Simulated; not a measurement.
**CuSn3: a changed input and its effect**

System: CuSn3 (4 atoms in the cell).
Method of run A: Kohn-Sham DFT of a periodic cell, PBEsol, all-electron LAPW, scalar-relativistic, no spin polarisation.

The structure derives from a Materials Project entry. Text and figures count atoms from 1; the logs count them from 0 in places.

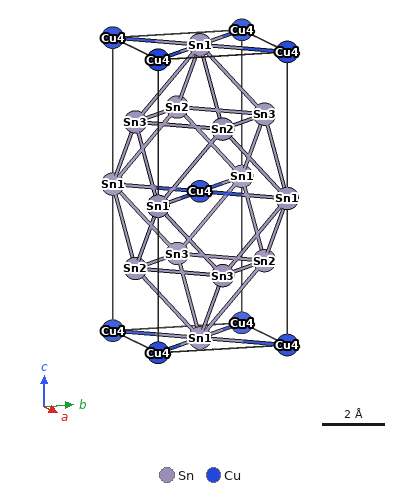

**Figure 1.** The structure as given in the input (ball-and-stick view of the cell 2 times as large as that of the calculation, set on its symmetry axes, seen slightly off an axis; atoms are numbered from 1 in the order of the input). An atom can appear more than once, as a periodic image.

## The input, run A
```yaml
crystal:
  lattice:
    - [-2.239903, 2.239903, 4.870704]
    - [2.239903, -2.239903, 4.870704]
    - [2.239903, 2.239903, -4.870704]
  atoms:
    - { symbol: Sn, position: [0.5, 0.5, 0.0] }
    - { symbol: Sn, position: [0.25, 0.75, 0.5] }
    - { symbol: Sn, position: [0.75, 0.25, 0.5] }
    - { symbol: Cu, position: [0.0, 0.0, 0.0] }
kpoints:
  mp_grid: { grid: [8, 8, 8] }
scf:
  occupations: { method: fermi_dirac, width: 0.05 }
hamiltonian:
  xc: pbesol
  pseudopotentials: { kind: all_electron, lapw: { basis_error: 0.002 } }
output:
  forces: true
  stress: true
  eigenvalues: true
```

Command:
```bash
dft run input.yaml --threads 2 --pin off --max-ram 8192MiB --backend cpu --events-out ev --progress --plain --runs-dir out
```

Hardware: 2 threads of Arm Neoverse V1, 24 GiB of memory available, shared host.

## Output, shortened to warnings, some set-up lines, iterations and results (run A)
```
Basis set: ecut = 172.70382371748642 eV, 487 PW (Γ), FFT grids on a1+a3, a2+a3, a3, exchange–correlation at level 2
Symmetry: 16 space group operations
k-points: 59 of 512
Initial density: superposition of atomic densities (chi_scale 0.1, normalization cell, long waves kept (reshape's long-wave potential 0.00 eV rms))
[...]
SCF iter   1: F=—  HF=-549042.927635 eV  |F-HF|=—  |Δ(HF+E_count)|=         —  Δρ=2.08e-2  dr2=1.07e0  ethr=1.26e-3  ⟨swp⟩=2.1  Hψ=20358  notcnv=0
SCF iter   2: F=—  HF=-549048.873952 eV  |F-HF|=—  |Δ(HF+E_count)|=    5.95e0  Δρ=2.14e-2  dr2=1.32e0  ethr=1.26e-3  ⟨swp⟩=3.0  Hψ=10222  notcnv=0  recentre
SCF iter   3: F=—  HF=-549042.320223 eV  |F-HF|=—  |Δ(HF+E_count)|=    6.55e0  Δρ=8.43e-3  dr2=1.85e-1  ethr=1.26e-3  ⟨swp⟩=3.0  Hψ=9181  notcnv=0
SCF iter   4: F=—  HF=-549041.996166 eV  |F-HF|=—  |Δ(HF+E_count)|=   3.24e-1  Δρ=3.41e-3  dr2=2.13e-2  ethr=2.18e-4  ⟨swp⟩=2.1  Hψ=9456  notcnv=0
SCF iter   5: F=—  HF=-549041.982416 eV  |F-HF|=—  |Δ(HF+E_count)|=   1.37e-2  Δρ=1.42e-3  dr2=2.56e-3  ethr=2.51e-5  ⟨swp⟩=2.0  Hψ=9092  notcnv=0
SCF iter   6: F=—  HF=-549041.982035 eV  |F-HF|=—  |Δ(HF+E_count)|=   3.81e-4  Δρ=6.87e-4  dr2=5.68e-4  ethr=3.01e-6  ⟨swp⟩=2.0  Hψ=9092  notcnv=0
SCF iter   7: F=—  HF=-549041.982057 eV  |F-HF|=—  |Δ(HF+E_count)|=   2.24e-5  Δρ=2.87e-4  dr2=2.54e-4  ethr=6.68e-7  ⟨swp⟩=2.0  Hψ=9092  notcnv=0
SCF iter   8: F=—  HF=-549041.982128 eV  |F-HF|=—  |Δ(HF+E_count)|=   7.08e-5  Δρ=2.72e-4  dr2=2.31e-4  ethr=2.99e-7  ⟨swp⟩=2.0  Hψ=9092  notcnv=0
SCF iter   9: F=—  HF=-549041.981977 eV  |F-HF|=—  |Δ(HF+E_count)|=   1.51e-4  Δρ=1.35e-4  dr2=5.64e-5  ethr=2.72e-7  ⟨swp⟩=2.0  Hψ=9092  notcnv=0
SCF iter  10: F=—  HF=-549041.981930 eV  |F-HF|=—  |Δ(HF+E_count)|=   4.72e-5  Δρ=3.27e-5  dr2=3.19e-6  ethr=3.75e-9  ⟨swp⟩=2.0  Hψ=15284  notcnv=0
SCF iter  11: F=—  HF=-549041.981929 eV  |F-HF|=—  |Δ(HF+E_count)|=   1.09e-6  Δρ=1.65e-5  dr2=8.29e-7  ethr=3.75e-9  ⟨swp⟩=2.0  Hψ=9092  notcnv=0
SCF iter  12: F=-549041.981929 eV  HF=-549041.981929 eV  |F-HF|=5.05e-8  |Δ(HF+E_count)|=   2.92e-7  Δρ=3.69e-6  dr2=3.99e-8  ethr=9.75e-10  ⟨swp⟩=2.0  Hψ=9092  notcnv=0
SCF 1 converged in 12 iterations: F = -549041.981929 eV  dr2 = 3.99e-8
SCF converged after 12 iterations
Free energy (F): -549041.981929 eV
Harris-Foulkes:  -549041.981929 eV  (|F-HF|=5.05e-8)
Internal energy: -549041.965085 eV  (E = F + TS)
E sigma→0 (E₀):  -549041.973507 eV
Entropy (-TS):   -0.016844 eV (-4.211 meV/atom)
Fermi energy:    13.192082 eV
--- Per-component energies (eV) ---
  E_band       = -2546.337671
  E_kinetic    = 575832.047048
  E_xc         = -15068.387721
  E_electrostatic = -1109805.624411  (all electrons and nuclei)
  E_smearing   = -0.016844  (= −TS)
  E_closure    = 0.000000  (closes the sum)
  E_atoms      = -549025.953312  (free atoms, spherical and without spin; not in F)
  Σ components = -549041.981929   (vs F -549041.981929, Δ=0.00e0)
  Basis errors (estimates in eV, not in F): energy 4.0e-4 per atom: plane waves 3.9e-4 (2.1e-4 summed), levels above the bands 1.4e-56, relativity 1.1e-8, radial functions 1.2e-5, core shells 7.6e-10; eigenvalues (radial functions only) 2.7e-6; not estimated: angular momenta, meshes, grids; target …
--- Forces (eV/Å), atoms counted from 1 ---
  atom   1  Sn     0.00000000     0.00000000    -0.00000000
  atom   2  Sn     0.00000000     0.00000000     0.00000000
  atom   3  Sn    -0.00000000     0.00000000    -0.00000000
  atom   4  Cu     0.00000000     0.00000000    -0.00000000
  max |Σ_I F_I| component: 5.18e-30 eV/Å
--- Stress (GPa, compression-positive) ---
       -3.986229       0.000000       0.000000
        0.000000      -3.986229      -0.000000
        0.000000      -0.000000      -4.308294
  P = ⅓ Tr σ = -4.0936 GPa (-40.936 kbar)
```

For run B the input was changed thus:
```diff
-    - [-2.239903, 2.239903, 4.870704]
-    - [2.239903, -2.239903, 4.870704]
-    - [2.239903, 2.239903, -4.870704]
+    - [-2.1964055972, 2.1964055972, 5.06553216]
+    - [2.1964055972, -2.1964055972, 5.06553216]
+    - [2.1964055972, 2.1964055972, -5.06553216]
```

Predict how the results change.

With the same functional and potentials, run B lies 3.7 meV per atom higher. The number of SCF iterations is the same. The plane waves at Γ go from 487 to 559.

## Output, shortened to warnings, some set-up lines, iterations and results (run B)
```
Basis set: ecut = 181.92991470779904 eV, 559 PW (Γ), FFT grids on a1+a3, a2+a3, a3, exchange–correlation at level 2
Symmetry: 16 space group operations
k-points: 59 of 512
Initial density: superposition of atomic densities (chi_scale 0.1, normalization cell, long waves kept (reshape's long-wave potential 0.00 eV rms))
[...]
SCF iter   1: F=—  HF=-549042.910820 eV  |F-HF|=—  |Δ(HF+E_count)|=         —  Δρ=2.20e-2  dr2=1.18e0  ethr=1.39e-3  ⟨swp⟩=2.1  Hψ=20359  notcnv=0
SCF iter   2: F=—  HF=-549048.701229 eV  |F-HF|=—  |Δ(HF+E_count)|=    5.79e0  Δρ=2.17e-2  dr2=1.36e0  ethr=1.39e-3  ⟨swp⟩=3.0  Hψ=10131  notcnv=0  recentre
SCF iter   3: F=—  HF=-549042.289275 eV  |F-HF|=—  |Δ(HF+E_count)|=    6.41e0  Δρ=8.56e-3  dr2=1.83e-1  ethr=1.39e-3  ⟨swp⟩=3.0  Hψ=9196  notcnv=0
SCF iter   4: F=—  HF=-549041.978392 eV  |F-HF|=—  |Δ(HF+E_count)|=   3.11e-1  Δρ=3.57e-3  dr2=2.03e-2  ethr=2.16e-4  ⟨swp⟩=2.1  Hψ=9472  notcnv=0
SCF iter   5: F=—  HF=-549041.967617 eV  |F-HF|=—  |Δ(HF+E_count)|=   1.08e-2  Δρ=1.56e-3  dr2=2.84e-3  ethr=2.38e-5  ⟨swp⟩=2.0  Hψ=9085  notcnv=0
SCF iter   6: F=—  HF=-549041.967216 eV  |F-HF|=—  |Δ(HF+E_count)|=   4.00e-4  Δρ=7.42e-4  dr2=6.37e-4  ethr=3.35e-6  ⟨swp⟩=2.0  Hψ=9086  notcnv=0
SCF iter   7: F=—  HF=-549041.967122 eV  |F-HF|=—  |Δ(HF+E_count)|=   9.42e-5  Δρ=2.36e-4  dr2=1.59e-4  ethr=7.50e-7  ⟨swp⟩=2.0  Hψ=9086  notcnv=0
SCF iter   8: F=—  HF=-549041.967210 eV  |F-HF|=—  |Δ(HF+E_count)|=   8.74e-5  Δρ=2.35e-4  dr2=1.70e-4  ethr=1.87e-7  ⟨swp⟩=2.0  Hψ=9086  notcnv=0  recentre
SCF iter   9: F=—  HF=-549041.967083 eV  |F-HF|=—  |Δ(HF+E_count)|=   1.26e-4  Δρ=8.83e-5  dr2=2.48e-5  ethr=1.87e-7  ⟨swp⟩=2.0  Hψ=9086  notcnv=0
SCF iter  10: F=—  HF=-549041.967068 eV  |F-HF|=—  |Δ(HF+E_count)|=   1.57e-5  Δρ=2.35e-5  dr2=1.78e-6  ethr=2.09e-9  ⟨swp⟩=2.0  Hψ=15281  notcnv=0
SCF iter  11: F=—  HF=-549041.967067 eV  |F-HF|=—  |Δ(HF+E_count)|=   4.95e-7  Δρ=1.29e-5  dr2=5.14e-7  ethr=2.09e-9  ⟨swp⟩=2.0  Hψ=9086  notcnv=0
SCF iter  12: F=-549041.967067 eV  HF=-549041.967067 eV  |F-HF|=2.83e-8  |Δ(HF+E_count)|=   2.79e-7  Δρ=2.97e-6  dr2=1.96e-8  ethr=6.04e-10  ⟨swp⟩=2.0  Hψ=9086  notcnv=0
SCF 1 converged in 12 iterations: F = -549041.967067 eV  dr2 = 1.96e-8
SCF converged after 12 iterations
Free energy (F): -549041.967067 eV
Harris-Foulkes:  -549041.967067 eV  (|F-HF|=2.83e-8)
Internal energy: -549041.947354 eV  (E = F + TS)
E sigma→0 (E₀):  -549041.957211 eV
Entropy (-TS):   -0.019712 eV (-4.928 meV/atom)
Fermi energy:    13.206221 eV
--- Per-component energies (eV) ---
  E_band       = -2546.940928
  E_kinetic    = 575832.103391
  E_xc         = -15068.442190
  E_electrostatic = -1109805.608555  (all electrons and nuclei)
  E_smearing   = -0.019712  (= −TS)
  E_closure    = 0.000000  (closes the sum)
  E_atoms      = -549025.953312  (free atoms, spherical and without spin; not in F)
  Σ components = -549041.967067   (vs F -549041.967067, Δ=0.00e0)
  Basis errors (estimates in eV, not in F): energy 4.4e-4 per atom: plane waves 4.3e-4 (2.3e-4 summed), levels above the bands 5.4e-55, relativity 1.2e-8, radial functions 1.6e-5, core shells 1.5e-9; eigenvalues (radial functions only) 3.0e-6; not estimated: angular momenta, meshes, grids; target …
--- Forces (eV/Å), atoms counted from 1 ---
  atom   1  Sn     0.00000000     0.00000000    -0.00000000
  atom   2  Sn     0.00000000    -0.00000000     0.00000000
  atom   3  Sn    -0.00000000     0.00000000    -0.00000000
  atom   4  Cu     0.00000000     0.00000000    -0.00000000
  max |Σ_I F_I| component: 2.17e-19 eV/Å
--- Stress (GPa, compression-positive) ---
       -3.713686       0.000000       0.000000
        0.000000      -3.713686       0.000000
        0.000000       0.000000      -4.667433
  P = ⅓ Tr σ = -4.0316 GPa (-40.316 kbar)
```

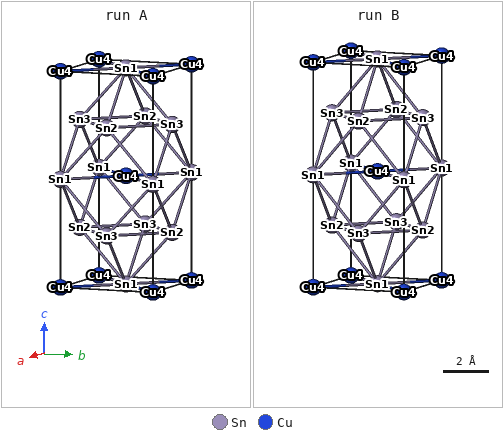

**Figure 2.** The two input geometries at one scale (ball-and-stick view of the cell 2 times as large as that of the calculation, set on its symmetry axes, seen slightly off an axis). The atoms keep their places relative to the cell (all moves are under 0.005 Å). The drawn cell changes at constant volume: a = b 4.480 → 4.393 Å (−1.9 %), c 9.741 → 10.131 Å (+4.0 %). Among the contacts that change: Sn1–Cu4 3.168 → 3.106 Å, Sn2–Sn3 3.168 → 3.106 Å, Sn1–Sn2 3.309 → 3.352 Å.

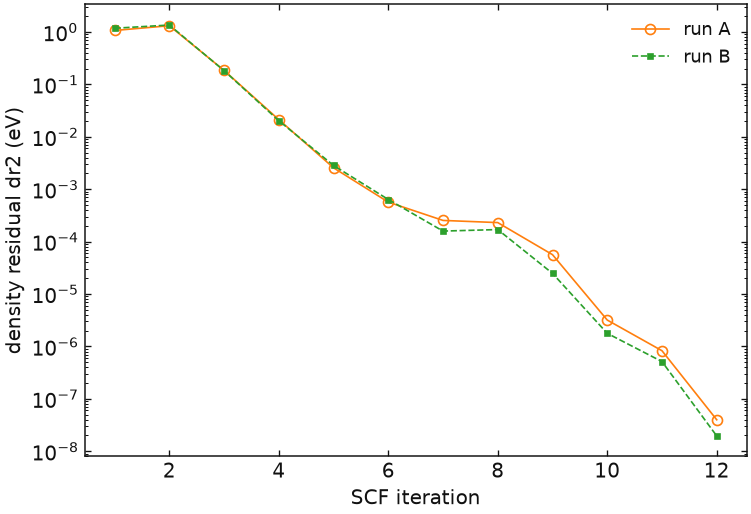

**Figure 3.** Convergence of the two runs: density residual dr2 against the SCF iteration. Run A takes 12 iterations in all, and run B takes 12.

## The two runs side by side

| quantity | run A | run B |
| --- | --- | --- |
| outcome | converged | converged |
| free energy per atom (eV) | −137260.4955 | −137260.4918 |
| energy per atom, smearing taken to zero (eV) | −137260.4934 | −137260.4893 |
| gap on the mesh (eV) | 0.00 | 0.00 |
| pressure (GPa) | −4.09 | −4.03 |
| largest force (eV/Å) | 0.000 | 0.000 |
| SCF iterations | 12 | 12 |
| irreducible k-points | 59 | 59 |
| plane waves at Γ | 487 | 559 |
| wall time (shared host) | 29 s | 29 s |
